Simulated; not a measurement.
# SrP10: from a guess to a relaxed structure, part 2 of 3

Aim: relax a trial structure of SrP10 and see where it ends.

DFT PBE, scalar-relativistic, plane waves, PAW. Earlier steps stand in the parts before.

**3. Coarse relaxation**

File input.yaml:

```yaml
crystal:
  lattice:
    - [0.0, 4.63139226, 4.63139226]
    - [4.63139226, 0.0, 4.63139226]
    - [4.63139226, 4.63139226, 0.0]
  atoms:
    - { symbol: Sr, position: [0.5, 0.5, 0.5] }
    - { symbol: P, position: [0.25, 0.25, 0.25] }
    - { symbol: P, position: [0.88598329, 0.88598329, 0.88598329] }
    - { symbol: P, position: [0.88598329, 0.88598329, 0.34205014] }
    - { symbol: P, position: [0.88598329, 0.34205014, 0.88598329] }
    - { symbol: P, position: [0.34205014, 0.88598329, 0.88598329] }
    - { symbol: P, position: [0.65794986, 0.11401671, 0.11401671] }
    - { symbol: P, position: [0.11401671, 0.11401671, 0.65794986] }
    - { symbol: P, position: [0.11401671, 0.65794986, 0.11401671] }
    - { symbol: P, position: [0.11401671, 0.11401671, 0.11401671] }
    - { symbol: P, position: [0.75, 0.75, 0.75] }
basis:
  ecutwfc: 420
kpoints:
  mp_grid: { grid: [4, 4, 4] }
hamiltonian:
  xc: pbe
scf:
  occupations: { method: gaussian, width: 0.1 }
  lower_state_search: "off"
output:
  forces: true
  stress: true
  eigenvalues: true
relax:
  adjacent_minimum: "off"
  f_tol: 0.04
  max_steps: 70
  cell: { stress_tol: 0.4 }
```

On the command line:

```sh
$ dft run input.yaml --threads 1 --pin off --max-ram 2560MiB --backend cpu --events-out ev --progress --plain --runs-dir out
```

The log of the run:

```text
Warning: RAYON_NUM_THREADS=1 ignored (pool sized by the plan → 1); use --threads N
Engine: dft, x86_64-unknown-linux-gnu
Pseudopotentials: kind: paw
Pseudopotential: Sr, paw, valence charge 10, recommended cutoff 420 eV (normal), Sr.paw
Pseudopotential: P, paw, valence charge 5, recommended cutoff 420 eV (normal), P.paw
Functional definition: PBE
  parameter kappa = 0.804
  parameter beta = 0.06672455060314922
  exchange = pbe_x(kappa = kappa, mu = beta*pi^2/3)
  correlation = pbe_c(beta = beta)
Crystal: 11 atoms, lattice volume = 198.685 Å³
Basis set: ecut = 420 eV, 3839 PW (Γ), exchange–correlation on 90×90×90 points (8 copies of the dense FFT grid, shifted against one another)
Bands: 41, of which v1, the nominal top of the filled ones, is band 30 counted from 1 (29 counted from 0)
Symmetry: 48 space group operations
Space group: Fm-3m (ITA 225), of the structure as read, at distance tolerance 5.8e-5 Å
k-points: 8 of 64
Non-local potential: Sr, projectors of the file, l = 0: 3, l = 1: 2, l = 2: 2
Non-local potential: P, projectors of the file, l = 0: 2, l = 1: 2, l = 2: 2
PAW form: soft (Blöchl's): semilocal exchange-correlation on the pseudo side does not see the compensation charge
PAW one-centre angular grid: Sr, 110 points (default); XC on 64 Gauss nodes
PAW one-centre angular grid: P, 110 points (default); XC on 64 Gauss nodes
Initial density: superposition of atomic densities (neutral atoms: chi_scale 0, normalization atom), corrected by the library's trained network
Initial wavefunctions: pseudopotential atomic-orbital guess
Functional: x = pbe(κ = 0.804, μ = 0.2195149727645171), c = pbe(β = 0.06672455060314922)
SCF iter   1: F=—  HF=-11094.326684 eV  |F-HF|=—  |Δ(HF+E_count)|=         —  Δρ=8.68e-3  dr2=4.03e-1  ethr=1.77e-3  ⟨swp⟩=14.8  Hψ=2470  notcnv=0
preconditioner: auto → Kerker (q_TF=auto, 2.235 Å⁻¹)  [metal: Δε(μ)=0.073 eV  Ē_g=10.599 eV  σ=0.100 eV  W_gap=0.36  n_scr=26 (ndim 8)  ℏωp=20.1 eV  f_vac=0.000  D(μ)=10.64/eV (n_scr^D=112)]
SCF iter   2: F=—  HF=-11094.265745 eV  |F-HF|=—  |Δ(HF+E_count)|=   6.09e-2  Δρ=5.19e-3  dr2=1.63e-1  ethr=6.72e-4  ⟨swp⟩=1.5  Hψ=403  notcnv=0  defer=4
SCF iter   3: F=—  HF=-11094.225277 eV  |F-HF|=—  |Δ(HF+E_count)|=   4.05e-2  Δρ=1.00e-3  dr2=5.86e-3  ethr=2.71e-4  ⟨swp⟩=3.5  Hψ=507  notcnv=0  defer=4
SCF iter   4: F=—  HF=-11094.223376 eV  |F-HF|=—  |Δ(HF+E_count)|=   1.90e-3  Δρ=3.44e-4  dr2=9.58e-4  ethr=9.77e-6  ⟨swp⟩=2.8  Hψ=492  notcnv=0  defer=4
SCF iter   5: F=—  HF=-11094.223148 eV  |F-HF|=—  |Δ(HF+E_count)|=   2.28e-4  Δρ=1.37e-4  dr2=5.67e-5  ethr=1.60e-6  ⟨swp⟩=2.6  Hψ=541  notcnv=0  defer=4
SCF iter   6: F=—  HF=-11094.223223 eV  |F-HF|=—  |Δ(HF+E_count)|=   7.54e-5  Δρ=2.88e-5  dr2=2.13e-6  ethr=9.44e-8  ⟨swp⟩=3.0  Hψ=651  notcnv=0  defer=27
SCF iter   7: F=—  HF=-11094.223224 eV  |F-HF|=—  |Δ(HF+E_count)|=   8.11e-7  Δρ=7.91e-6  dr2=2.34e-7  ethr=3.55e-9  ⟨swp⟩=2.8  Hψ=588  notcnv=0  defer=27
SCF iter   8: F=-11094.223224 eV  HF=-11094.223224 eV  |F-HF|=1.23e-9  |Δ(HF+E_count)|=   7.09e-8  Δρ=1.34e-6  dr2=6.87e-9  ethr=1.67e-10  ⟨swp⟩=19.9  Hψ=2026  notcnv=0
SCF 1 converged in 8 iterations: F = -11094.223224 eV  dr2 = 6.87e-9
relax step   1: F+E_penalty+E_count = -11094.22322386 eV  Δ(F+E_penalty+E_count) = +0.000e0 eV  max|allowed force component| = 1.533e0 eV/Å  Δτ_max = 0.0000 Å  P = +18.495 GPa  Ω = 198.685 Å³  (8 SCF iters, dr2 threshold 1.00e-7 eV, accepted)
Crystal: 11 atoms, lattice volume = 217.469 Å³
Basis set: ecut = 420 eV, 4279 PW (Γ), exchange–correlation on 90×90×90 points (8 copies of the dense FFT grid, shifted against one another)
Initial density: handed on by an earlier stage of this run
Initial wavefunctions: those handed on with the density
iter 1 solved again at ethr=3.97e-4 eV; its pass at ethr=3.10e-3 eV (dr2=2.38e-1 eV) is discarded
SCF iter   1: F=—  HF=-11096.283527 eV  |F-HF|=—  |Δ(HF+E_count)|=         —  Δρ=7.92e-3  dr2=2.43e-1  ethr=3.97e-4  ⟨swp⟩=1.9  Hψ=2058  notcnv=0
preconditioner: auto → Kerker (q_TF=auto, 2.201 Å⁻¹)  [metal: Δε(μ)=0.106 eV  Ē_g=10.111 eV  σ=0.100 eV  W_gap=0.44  n_scr=50 (ndim 8)  ℏωp=19.2 eV  f_vac=0.000  D(μ)=7.19/eV (n_scr^D=58)]
SCF iter   2: F=—  HF=-11096.239913 eV  |F-HF|=—  |Δ(HF+E_count)|=   4.36e-2  Δρ=4.35e-3  dr2=6.79e-2  ethr=3.97e-4  ⟨swp⟩=2.0  Hψ=403  notcnv=0
SCF iter   3: F=—  HF=-11096.222982 eV  |F-HF|=—  |Δ(HF+E_count)|=   1.69e-2  Δρ=8.45e-4  dr2=4.04e-3  ethr=1.13e-4  ⟨swp⟩=2.4  Hψ=500  notcnv=0
SCF iter   4: F=—  HF=-11096.222280 eV  |F-HF|=—  |Δ(HF+E_count)|=   7.02e-4  Δρ=3.09e-4  dr2=6.02e-4  ethr=6.74e-6  ⟨swp⟩=2.6  Hψ=561  notcnv=0
SCF iter   5: F=—  HF=-11096.222261 eV  |F-HF|=—  |Δ(HF+E_count)|=   1.83e-5  Δρ=7.16e-5  dr2=1.30e-5  ethr=1.00e-6  ⟨swp⟩=2.1  Hψ=568  notcnv=0
SCF iter   6: F=-11096.222262 eV  HF=-11096.222262 eV  |F-HF|=7.73e-8  |Δ(HF+E_count)|=   2.90e-7  Δρ=9.83e-6  dr2=2.78e-7  ethr=1.83e-9  ⟨swp⟩=13.9  Hψ=2248  notcnv=0
SCF 2 converged in 6 iterations: F = -11096.222262 eV  dr2 = 2.78e-7
relax step   2: F+E_penalty+E_count = -11096.22226166 eV  Δ(F+E_penalty+E_count) = -1.999e0 eV  max|allowed force component| = 5.400e-1 eV/Å  Δτ_max = 0.0268 Å  P = +9.948 GPa  Ω = 217.469 Å³  energy of the carried Pulay correction = -3.295e-3 eV  (6 SCF iters, dr2 threshold 1.10e-6 eV, accepted)
Crystal: 11 atoms, lattice volume = 249.826 Å³
Basis set: ecut = 420 eV, 4909 PW (Γ), exchange–correlation on 90×90×90 points (8 copies of the dense FFT grid, shifted against one another)
iter 1 solved again at ethr=3.03e-4 eV; its pass at ethr=3.10e-3 eV (dr2=1.82e-1 eV) is discarded
SCF iter   1: F=—  HF=-11097.314230 eV  |F-HF|=—  |Δ(HF+E_count)|=         —  Δρ=7.32e-3  dr2=1.84e-1  ethr=3.03e-4  ⟨swp⟩=2.2  Hψ=2089  notcnv=0
preconditioner: auto → Resta (q_TF=auto, 2.151 Å⁻¹)  ε∞=5.1  [insulator: Δε(μ)=0.139 eV  Ē_g=8.352 eV  σ=0.100 eV  W_gap=0.67  n_scr=50 (ndim 8)  ℏωp=16.9 eV  f_vac=0.000  D(μ)=2.42/eV (n_scr^D=14)  ε∞_Penn≈5.1]
SCF iter   2: F=—  HF=-11097.276910 eV  |F-HF|=—  |Δ(HF+E_count)|=   3.73e-2  Δρ=4.14e-3  dr2=6.29e-2  ethr=3.03e-4  ⟨swp⟩=2.1  Hψ=379  notcnv=0
SCF iter   3: F=—  HF=-11097.261505 eV  |F-HF|=—  |Δ(HF+E_count)|=   1.54e-2  Δρ=7.58e-4  dr2=2.09e-3  ethr=1.05e-4  ⟨swp⟩=3.2  Hψ=664  notcnv=0
SCF iter   4: F=—  HF=-11097.261710 eV  |F-HF|=—  |Δ(HF+E_count)|=   2.05e-4  Δρ=2.67e-4  dr2=3.76e-4  ethr=3.48e-6  ⟨swp⟩=2.9  Hψ=671  notcnv=0
SCF iter   5: F=—  HF=-11097.261819 eV  |F-HF|=—  |Δ(HF+E_count)|=   1.10e-4  Δρ=8.83e-5  dr2=4.36e-5  ethr=6.27e-7  ⟨swp⟩=2.1  Hψ=528  notcnv=0
SCF iter   6: F=—  HF=-11097.261833 eV  |F-HF|=—  |Δ(HF+E_count)|=   1.36e-5  Δρ=2.78e-5  dr2=2.40e-6  ethr=7.27e-8  ⟨swp⟩=2.0  Hψ=561  notcnv=0
SCF iter   7: F=-11097.261834 eV  HF=-11097.261834 eV  |F-HF|=6.60e-8  |Δ(HF+E_count)|=   1.27e-6  Δρ=5.46e-6  dr2=9.48e-8  ethr=1.83e-9  ⟨swp⟩=11.6  Hψ=1672  notcnv=0
SCF 3 converged in 7 iterations: F = -11097.261834 eV  dr2 = 9.48e-8
relax step   3: F+E_penalty+E_count = -11097.26183410 eV  Δ(F+E_penalty+E_count) = -1.040e0 eV  max|allowed force component| = 1.237e-1 eV/Å  Δτ_max = 0.0022 Å  P = +1.149 GPa  Ω = 249.826 Å³  energy of the carried Pulay correction = -8.329e-3 eV  (7 SCF iters, dr2 threshold 1.10e-6 eV, accepted)
Crystal: 11 atoms, lattice volume = 254.218 Å³
Basis set: ecut = 420 eV, 4957 PW (Γ), exchange–correlation on 90×90×90 points (8 copies of the dense FFT grid, shifted against one another)
iter 1 solved again at ethr=5.56e-6 eV; its pass at ethr=3.10e-3 eV (dr2=3.34e-3 eV) is discarded
SCF iter   1: F=—  HF=-11097.285102 eV  |F-HF|=—  |Δ(HF+E_count)|=         —  Δρ=8.87e-4  dr2=3.33e-3  ethr=5.56e-6  ⟨swp⟩=3.1  Hψ=1892  notcnv=0
preconditioner: auto → Resta (q_TF=auto, 2.145 Å⁻¹)  ε∞=5.2  [insulator: Δε(μ)=0.153 eV  Ē_g=8.229 eV  σ=0.100 eV  W_gap=0.72  n_scr=50 (ndim 8)  ℏωp=16.8 eV  f_vac=0.000  D(μ)=1.86/eV (n_scr^D=8)  ε∞_Penn≈5.2]
SCF iter   2: F=—  HF=-11097.284361 eV  |F-HF|=—  |Δ(HF+E_count)|=   7.41e-4  Δρ=4.74e-4  dr2=8.77e-4  ethr=5.54e-6  ⟨swp⟩=2.4  Hψ=478  notcnv=0
SCF iter   3: F=—  HF=-11097.284207 eV  |F-HF|=—  |Δ(HF+E_count)|=   1.54e-4  Δρ=1.11e-4  dr2=6.56e-5  ethr=1.46e-6  ⟨swp⟩=2.9  Hψ=580  notcnv=0
SCF iter   4: F=—  HF=-11097.284200 eV  |F-HF|=—  |Δ(HF+E_count)|=   7.45e-6  Δρ=3.98e-5  dr2=8.35e-6  ethr=1.09e-7  ⟨swp⟩=2.6  Hψ=582  notcnv=0
SCF iter   5: F=-11097.284200 eV  HF=-11097.284200 eV  |F-HF|=2.07e-7  |Δ(HF+E_count)|=   2.04e-7  Δρ=1.26e-5  dr2=5.19e-7  ethr=1.83e-9  ⟨swp⟩=8.6  Hψ=1841  notcnv=0
the search or the solves at the SCF's close seem to have found levels that the self-consistency loop had missed (the run counts 2). By its estimate they hold under 1e-12 electrons; where the run keeps them, the occupations were computed again with them
SCF 4 converged in 5 iterations: F = -11097.284200 eV  dr2 = 5.19e-7
relax step   4: F+E_penalty+E_count = -11097.28420025 eV  Δ(F+E_penalty+E_count) = -2.237e-2 eV  max|allowed force component| = 6.176e-2 eV/Å  Δτ_max = 0.0039 Å  P = +0.145 GPa  Ω = 254.218 Å³  energy of the carried Pulay correction = -8.958e-3 eV  (5 SCF iters, dr2 threshold 1.10e-6 eV, accepted)
Crystal: 11 atoms, lattice volume = 254.333 Å³
iter 1 solved again at ethr=1.58e-6 eV; its pass at ethr=3.10e-3 eV (dr2=9.50e-4 eV) is discarded
SCF iter   1: F=—  HF=-11097.288109 eV  |F-HF|=—  |Δ(HF+E_count)|=         —  Δρ=6.35e-4  dr2=1.49e-3  ethr=1.58e-6  ⟨swp⟩=3.1  Hψ=1796  notcnv=0
eigensolver tolerance schedule calibrated: the retry pair's looser diagonalisation under-reported the residual by θ = 0.36 (0.11/decade); ethr = c·dr2/N_el runs at the constant in force after the calibration composes with the one it found (an armed cap, an earlier calibration), c = 8.3e-2
preconditioner: auto → Resta (q_TF=auto, 2.145 Å⁻¹)  ε∞=5.2  [insulator: Δε(μ)=0.215 eV  Ē_g=8.207 eV  σ=0.100 eV  W_gap=0.85  n_scr=50 (ndim 8)  ℏωp=16.8 eV  f_vac=0.000  D(μ)=1.34/eV (n_scr^D=0)  ε∞_Penn≈5.2]
SCF iter   2: F=—  HF=-11097.287873 eV  |F-HF|=—  |Δ(HF+E_count)|=   2.36e-4  Δρ=3.20e-4  dr2=1.84e-4  ethr=1.58e-6  ⟨swp⟩=2.0  Hψ=451  notcnv=0
SCF iter   3: F=—  HF=-11097.287958 eV  |F-HF|=—  |Δ(HF+E_count)|=   8.52e-5  Δρ=1.04e-4  dr2=1.91e-5  ethr=2.55e-7  ⟨swp⟩=2.5  Hψ=509  notcnv=0
SCF iter   4: F=—  HF=-11097.287959 eV  |F-HF|=—  |Δ(HF+E_count)|=   7.92e-7  Δρ=1.58e-5  dr2=1.12e-6  ethr=2.65e-8  ⟨swp⟩=2.2  Hψ=485  notcnv=0
SCF iter   5: F=-11097.287959 eV  HF=-11097.287959 eV  |F-HF|=3.96e-8  |Δ(HF+E_count)|=   2.37e-7  Δρ=5.38e-6  dr2=9.06e-8  ethr=3.31e-10  ⟨swp⟩=10.1  Hψ=1692  notcnv=0
SCF 5 converged in 5 iterations: F = -11097.287959 eV  dr2 = 9.06e-8
relax step   5: F+E_penalty+E_count = -11097.28795920 eV  Δ(F+E_penalty+E_count) = -3.759e-3 eV  max|allowed force component| = 5.491e-3 eV/Å  Δτ_max = 0.0087 Å  P = -0.028 GPa  Ω = 254.333 Å³  energy of the carried Pulay correction = -8.974e-3 eV  (5 SCF iters, dr2 threshold 2.38e-7 eV, accepted)
Basis set: ecut = 420 eV, 4957 PW (Γ), exchange–correlation on 96×96×96 points (8 copies of the dense FFT grid, shifted against one another)
Initial wavefunctions: pseudopotential atomic-orbital guess (no wavefunctions were taken with the density)
iter 1 solved again at ethr=1.43e-6 eV; its pass at ethr=3.10e-3 eV (dr2=8.61e-4 eV) is discarded
SCF iter   1: F=—  HF=-11097.337052 eV  |F-HF|=—  |Δ(HF+E_count)|=         —  Δρ=3.76e-4  dr2=4.13e-5  ethr=1.43e-6  ⟨swp⟩=4.1  Hψ=3287  notcnv=0
preconditioner: auto → Resta (q_TF=auto, 2.145 Å⁻¹)  ε∞=5.2  [insulator: Δε(μ)=0.211 eV  Ē_g=8.209 eV  σ=0.100 eV  W_gap=0.85  n_scr=50 (ndim 8)  ℏωp=16.8 eV  f_vac=0.000  D(μ)=1.36/eV (n_scr^D=0)  ε∞_Penn≈5.2]
SCF iter   2: F=—  HF=-11097.337268 eV  |F-HF|=—  |Δ(HF+E_count)|=   2.16e-4  Δρ=2.00e-4  dr2=1.16e-5  ethr=6.88e-8  ⟨swp⟩=3.0  Hψ=648  notcnv=0
SCF iter   3: F=—  HF=-11097.337356 eV  |F-HF|=—  |Δ(HF+E_count)|=   8.85e-5  Δρ=4.96e-6  dr2=3.09e-8  ethr=1.93e-8  ⟨swp⟩=2.0  Hψ=548  notcnv=0
SCF iter   4: F=—  HF=-11097.337261 eV  |F-HF|=—  |Δ(HF+E_count)|=   9.57e-5  Δρ=1.41e-6  dr2=6.33e-9  ethr=1.17e-11  ⟨swp⟩=14.0  Hψ=2100  notcnv=0
SCF iter   5: F=-11097.337261 eV  HF=-11097.337261 eV  |F-HF|=6.00e-11  |Δ(HF+E_count)|=  4.93e-10  Δρ=3.36e-7  dr2=3.63e-10  ethr=1.05e-11  ⟨swp⟩=3.1  Hψ=1178  notcnv=0
SCF 6 converged in 5 iterations: F = -11097.337261 eV  dr2 = 3.63e-10
relax step   6: F+E_penalty+E_count = -11097.33726063 eV  Δ(F+E_penalty+E_count) = -4.930e-2 eV  max|allowed force component| = 5.974e-3 eV/Å  Δτ_max = 0.0000 Å  P = +0.273 GPa  Ω = 254.333 Å³  stress off target by 2.73e-1 GPa  SCF on the basis re-selected at this cell (its energy is not comparable with the rows above)  (5 SCF iters)
basis re-selected at this cell: Δ(F+E_penalty+E_count) = -4.930e-2 eV, ΔP = +0.301 GPa vs the last step (what re-selecting the basis moved, of the pressure what is left beyond the Pulay correction that the steps carried, after the strain that the cell walked since its last selection, with what the two solves' SCF thresholds leave and, on support functions, any second-order correction that the steps lacked; it is no measure of the basis error at this ecutwfc). The dense FFT grid was sized anew with the basis: this SCF ran on 48×48×48 points, the steps before it on 45×45×45, so part of this shift can come from that change (see relax.cell in the input reference). This SCF's stress stands 2.73e-1 GPa from its target on what of the cell is left free (relax.cell.stress_tol is 4.00e-1 GPa) and its largest allowed force component is 5.97e-3 eV/Å (relax.f_tol is 4.00e-2 eV/Å): within both
SCF converged after 5 iterations
Free energy (F): -11097.337261 eV
Harris-Foulkes:  -11097.337261 eV  (|F-HF|=6.00e-11)
Internal energy: -11097.330481 eV  (E = F + TS)
E sigma→0 (E₀):  -11097.333871 eV
Entropy (-TS):   -0.006780 eV (-0.616 meV/atom)
Fermi energy:    6.819323 eV
--- Per-component energies (eV) ---
  E_band       = -120.316743
  E_kinetic    = 937.534752
  E_local      = -1566.352879  (includes V_loc(G=0)·N_el)
  E_nonlocal   = 539.966821
  E_hartree    = 423.096986
  E_xc         = -782.191383
  E_vxc        = -762.144905  (∫ρ·V_xc dr)
  E_paw        = -8387.368340  (= ΣΔE_a)
  E_vpaw       = -115.514962  (= ΣTr[D̂ρ^β])
  E_aug_tail   = 0.000035  (compensation charges beyond the density's cutoff)
  E_ewald      = -2262.016473
  E_smearing   = -0.006780  (= −TS)
  E_closure    = -0.000000  (closes the sum)
  Σ components = -11097.337261   (vs F -11097.337261, Δ=0.00e0)
--- Forces (eV/Å), atoms counted from 1 ---
  atom   1  Sr     0.00000000    -0.00000000    -0.00000000
  atom   2  P     -0.00000000    -0.00000000    -0.00000000
  atom   3  P      0.00597352     0.00597352     0.00597352
  atom   4  P     -0.00597352    -0.00597352     0.00597352
  atom   5  P     -0.00597352     0.00597352    -0.00597352
  atom   6  P      0.00597352    -0.00597352    -0.00597352
  atom   7  P     -0.00597352     0.00597352     0.00597352
  atom   8  P      0.00597352     0.00597352    -0.00597352
  atom   9  P      0.00597352    -0.00597352     0.00597352
  atom  10  P     -0.00597352    -0.00597352    -0.00597352
  atom  11  P      0.00000000     0.00000000     0.00000000
  max |Σ_I F_I| component: 1.45e-16 eV/Å
--- Stress (GPa, compression-positive) ---
        0.272887      -0.000000      -0.000000
       -0.000000       0.272887      -0.000000
       -0.000000      -0.000000       0.272887
  P = ⅓ Tr σ = 0.2729 GPa (2.729 kbar)
--- Band table (eV; the first three rows and the last of 8) ---
  k-point 0: bands = ["-30.4345", "-12.3483", "-12.3483", "-12.3483", "-8.6703", "-5.9632", "-5.5969", "-5.5969", "-5.5969", "-4.9228", "-3.5515", "-3.5515", "-3.5515", "0.6516", "0.6516", "0.8600", "0.8600", "0.8600", "3.2941", "3.2941", "3.2941", "3.3520", "3.3520", "3.3520", "3.6511", "3.7213", "5.7794", "5.7794", "5.7794", "6.0201", "6.0201", "6.0201", "8.1601", "8.8277", "8.8277", "8.8277", "9.2246", "9.2246", "9.2246", "9.4307", "9.4307"]
  k-point 1: bands = ["-30.4344", "-12.3491", "-12.3484", "-12.3484", "-8.5320", "-6.4706", "-5.9596", "-5.6349", "-5.6349", "-4.3253", "-3.4597", "-3.4597", "-2.8098", "0.4264", "0.5475", "0.5475", "1.1050", "1.1050", "1.3880", "2.6797", "2.6797", "3.3060", "3.3708", "3.3708", "4.3751", "4.6154", "5.6180", "5.9716", "5.9716", "6.6103", "6.6103", "6.6700", "7.9456", "7.9456", "8.8274", "8.8274", "8.8344", "9.0946", "9.1264", "9.6959", "9.6959"]
  k-point 2: bands = ["-30.4344", "-12.3498", "-12.3484", "-12.3484", "-8.3381", "-6.9919", "-6.0229", "-5.6706", "-5.6706", "-4.0583", "-3.3688", "-3.3688", "-1.4686", "-0.5732", "0.3823", "0.7747", "0.7747", "0.8698", "0.8698", "2.7698", "2.7698", "2.9066", "2.9066", "3.3180", "4.2732", "5.3147", "5.5210", "6.4989", "6.4989", "6.7346", "6.7346", "7.8331", "7.8331", "7.9714", "8.0370", "8.0370", "8.6500", "8.9743", "9.4673", "9.5922", "9.5922"]
  k-point 7: bands = ["-30.4344", "-12.3491", "-12.3491", "-12.3488", "-8.1849", "-6.8713", "-6.8713", "-5.7479", "-4.7896", "-4.7896", "-3.1658", "-1.7487", "-1.7487", "-1.3135", "-0.3608", "0.3052", "1.0836", "1.6345", "1.6345", "1.6814", "2.3464", "2.7574", "2.7574", "2.8669", "5.4348", "5.5954", "5.6747", "5.6747", "6.9457", "7.1073", "7.1073", "7.4621", "7.4621", "8.2469", "8.3761", "8.6854", "8.6854", "8.7531", "8.9822", "9.4618", "9.8569"]
--- Relaxed structure (5 steps of the walk, 5 accepted, 1 SCFs on fresh bases) ---
  F+E_penalty+E_count = -11097.33726063 eV   max|allowed force component| = 5.974e-3 eV/Å   (the final SCF, on the basis selected at the relaxed cell)
  cell:  # Å, volume = 254.3335 Å³
    - [7.499750485699895e-34, 5.028724545766724, 5.028724545766722]
    - [5.028724545766722, 3.7419160888407127e-35, 5.028724545766722]
    - [5.028724545766722, 5.028724545766724, 1.6042460384819708e-33]
  atoms:
    - { symbol: Sr, position: [0.5, 0.5, 0.5] }
    - { symbol: P, position: [0.25, 0.25, 0.25] }
    - { symbol: P, position: [0.8836621766068826, 0.8836621766068826, 0.8836621766068826] }
    - { symbol: P, position: [0.8836621766068826, 0.8836621766068826, 0.3490134701793517] }
    - { symbol: P, position: [0.8836621766068826, 0.3490134701793517, 0.8836621766068826] }
    - { symbol: P, position: [0.3490134701793517, 0.8836621766068826, 0.8836621766068826] }
    - { symbol: P, position: [0.6509865298206483, 0.11633782339311721, 0.11633782339311721] }
    - { symbol: P, position: [0.11633782339311721, 0.11633782339311721, 0.6509865298206483] }
    - { symbol: P, position: [0.11633782339311721, 0.6509865298206483, 0.11633782339311721] }
    - { symbol: P, position: [0.1163378233931172, 0.11633782339311723, 0.11633782339311721] }
    - { symbol: P, position: [0.75, 0.75, 0.75] }
```

It took 86 s on 1 thread of Intel Xeon at 2.50GHz (Skylake/Cascade Lake), shared host; peak memory 0.5 GiB.

The steps of the relaxation:

| step | energy from step 1 (eV/cell) | largest force component (eV/Å) | pressure (GPa) | volume (Å³) |
| --- | --- | --- | --- | --- |
| 1 | 0.0000 | 1.5326 | 18.50 | 198.68 |
| 2 | -1.9990 | 0.5400 | 9.95 | 217.47 |
| 3 | -3.0386 | 0.1237 | 1.15 | 249.83 |
| 4 | -3.0610 | 0.0618 | 0.14 | 254.22 |
| 5 | -3.0647 | 0.0055 | -0.03 | 254.33 |
| 6 | -3.1140 | 0.0060 | 0.27 | 254.33 |

Step 1 is the start. Step 6 repeats the geometry before it on a plane-wave basis chosen anew for that cell, so its energy need not be comparable with the rows above.

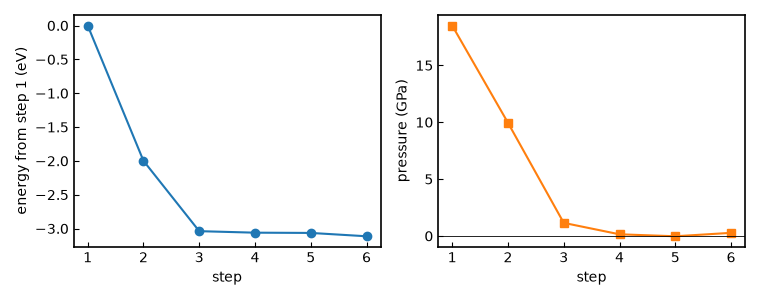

Energy and pressure along the relaxation.

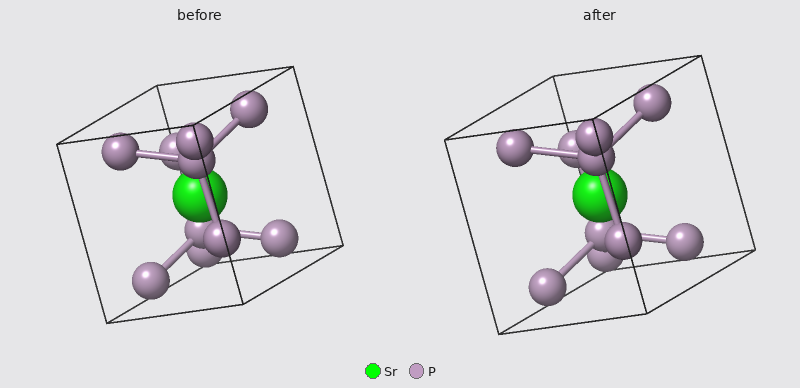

Before and after, at one scale.

|  | before | after | change |
| --- | --- | --- | --- |
| a (Å) | 6.550 | 7.112 | +8.6 % |
| b (Å) | 6.550 | 7.112 | +8.6 % |
| c (Å) | 6.550 | 7.112 | +8.6 % |
| volume (Å³/atom) | 18.06 | 23.12 | +28.0 % |
| shortest distance (Å) | 2.112 | 2.328 | +10.2 % |
| space group (0.01 Å) | Fm-3m | Fm-3m | same |

The run keeps the 48 symmetry operations of the start, so it could not have lowered the symmetry.

(Continued in part 3 of 3.)
